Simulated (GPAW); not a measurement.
# Energy-loss spectra of MgO (Periclase) at finite momentum

Aim: the loss function of MgO (Periclase) against energy and momentum transfer, as electron energy-loss or inelastic X-ray scattering sees it. The cell comes from an older database entry, whose edges can differ from later determinations, mostly by under a per cent.

Calculated with GPAW 26.7.0; DFT, PBE, plane-wave PAW (GPAW data sets), scalar-relativistic, RPA, finite momentum transfer.

The database entry behind the starting cell differs from later determinations by our own check (about 0.1 % long), so it need not match the best structure at ambient conditions.

## Step 1: Set-up

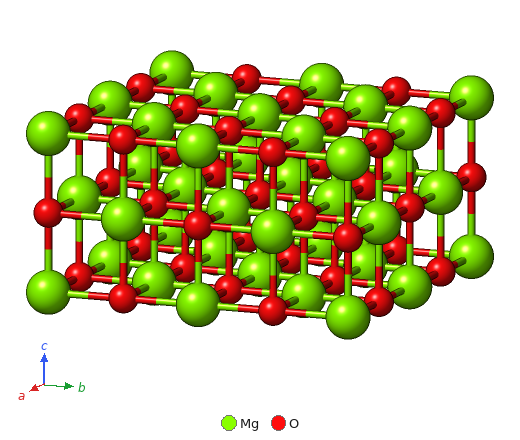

Start, viewed slightly off an axis; magnesium green, oxygen red. 2×2×1 cells are drawn. This picture shows the conventional cell, with its axes. Some periodic images of atoms are drawn too.

Coordinates:

```cif
data_structure
_symmetry_space_group_name_H-M 'P 1'
_symmetry_Int_Tables_number 1
_cell_length_a 2.9819
_cell_length_b 2.9819
_cell_length_c 2.9819
_cell_angle_alpha 60.000
_cell_angle_beta 60.000
_cell_angle_gamma 60.000
_cell_volume 18.75
loop_
_atom_site_label
_atom_site_type_symbol
_atom_site_fract_x
_atom_site_fract_y
_atom_site_fract_z
_atom_site_occupancy
Mg1 Mg 0.00000 0.00000 0.00000 1
O2 O 0.50000 0.50000 0.50000 1
```

## Step 2: Loss at finite momentum

The inverse dielectric function at finite momentum is what electrons and inelastic X-rays measure.

The input, eels.py:

```python
import numpy as np
from gpaw.response.df import DielectricFunction

df = DielectricFunction('full.gpw', frequencies={'type': 'nonlinear', 'domega0': 0.03, 'omega2': 8},
                        ecut=50,
                        eta=0.15,
                        nbands=20,
                        txt='df.txt')
for i, q_c in enumerate([[0.0714285714, 0.0000000000, 0.0000000000], [0.1428571429, 0.0000000000, 0.0000000000], [0.2142857143, 0.0000000000, 0.0000000000], [0.2857142857, 0.0000000000, 0.0000000000], [0.4285714286, 0.0000000000, 0.0000000000]]):
    df.get_eels_spectrum(xc='RPA', q_c=np.array(q_c), filename=f'eels_{i}.csv')
```

Started as:

```console
OMP_NUM_THREADS=1 python eels.py
```

Numbers of over 12 decimals in the logs are rounded to 6 here.

The program printed:

```text
Using integrator: PointIntegrator
NonLinearFrequencyDescriptor(from 0.000 to 111.860 eV, 550 points)
Nonperiodic BCs:  [False False False]
Using integrator: PointIntegrator
NonLinearFrequencyDescriptor(from 0.000 to 111.860 eV, 550 points)
Nonperiodic BCs:  [False False False]

Calculating chi0 body with:
    Ground state adapter containing:
    Number of spins: 1
    Number of kpoints: 2744
    Number of irreducible kpoints: 104
    Number of completely occupied states: 8
    Number of partially occupied states: 8

    Linear response parametrization:
    q_c: [0.0714285714, 0.0, 0.0]
    Number of frequency points: 550
    Planewave cutoff: 50.0
    Number of bands: 20
    Number of planewaves: 15
    Broadening (eta): 0.15

Integrating chi0 body.

Symmetries of q_c:
    Direct symmetries (Uq -> q): 6
    Indirect symmetries (TUq -> q): 0
In total 6 allowed symmetries.

560 groups of equivalent kpoints. 79.591837% reduction.

Integral kind: spectral function
```

Elapsed: 20 s, on 1 thread of Intel Xeon Platinum 8559C (Emerald Rapids), shared host; peak memory 0.2 GiB.

Read-outs, printed or worked out from the files:

```
centre of weight of the strongest loss peak in the window : 23.42 eV
```

The loss function −Im 1/ε(q,E) has structure finer than the step of the table below, so its rows give means over 2.5 eV, whole bins alone (the curve runs from 0 to 31.7 eV). Peaks (eV: height): q = 0.18 Å⁻¹ 20.19: 1.35, 24.04: 1.93; q = 0.37 Å⁻¹ 23.89: 1.80; q = 0.55 Å⁻¹ 23.89: 1.63; q = 0.74 Å⁻¹ 15.25: 0.531, 24.04: 1.48; q = 1.11 Å⁻¹ 15.25: 0.540, 24.04: 1.21.

The momentum lies along (-0.58, 0.58, 0.58); shown as far as the bands summed reach, 32 eV. The loss function −Im 1/ε(q,E) by energy loss; means over each step:

```
energy loss (eV)  q = 0.18 Å⁻¹  q = 0.37 Å⁻¹  q = 0.55 Å⁻¹  q = 0.74 Å⁻¹  q = 1.11 Å⁻¹
             2.5       0.00193       0.00171       0.00146       0.00124        8.6e-4
             5.0        0.0278        0.0190       0.00832       0.00440       0.00223
             7.5        0.0830        0.0767        0.0670        0.0481       0.00984
            10.0         0.175         0.170         0.159         0.140        0.0815
            12.5         0.353         0.315         0.266         0.223         0.157
            15.0         0.370         0.403         0.434         0.446         0.377
            17.5         0.428         0.413         0.393         0.370         0.330
            20.0         0.962         0.909         0.822         0.726         0.571
            22.5          1.55          1.47          1.36          1.22         0.874
            25.0          1.50          1.44          1.33          1.20         0.977
            27.5         0.650         0.665         0.686         0.691         0.623
            30.0         0.434         0.452         0.464         0.469         0.498
```

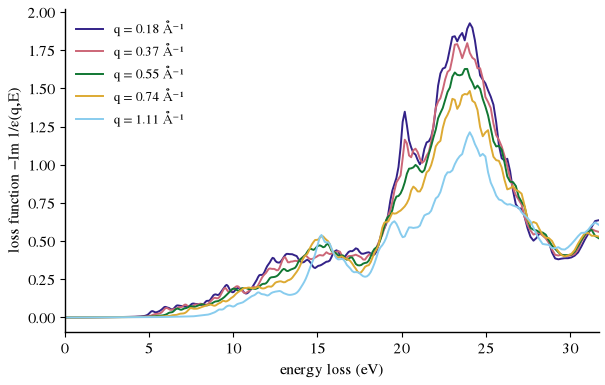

Loss function −Im 1/ε(q,E) against energy loss.

## Step 3: Results

| Property | Result |
| --- | --- |
| centre of weight of the strongest loss peak in the window (loss at finite momentum, q = 0.18 per Å) | 23.4 eV |

What this shows: At q = 0.18 Å⁻¹ the loss function has distinct maxima near 13.2 eV, 20.2 eV and 24.0 eV. Loss at finite momentum: the centre of weight of the main loss peak, taken over the points above half height, moves from 23.4 eV at q = 0.18 Å⁻¹ to 24.2 eV at 1.11 Å⁻¹. Heights and fine structure depend on the k-mesh and the broadening typed. The window ends at 32 eV, and stronger loss can lie above it. Excitons are missing, and the PBE gap sets the onset of loss too low as a rule.

[Machine, clock and banner lines and Python warnings are left out of the logs.]

[Logs are printed without paths, hosts, clocks, repeated set-up lines and the standing remarks that a program may print on its own settings, such as how far it seeks lower states.]

[Hosts, paths, dates, database ids (printed as entryN), source tags and the programs' standing remarks are cut or masked in the printed files.]
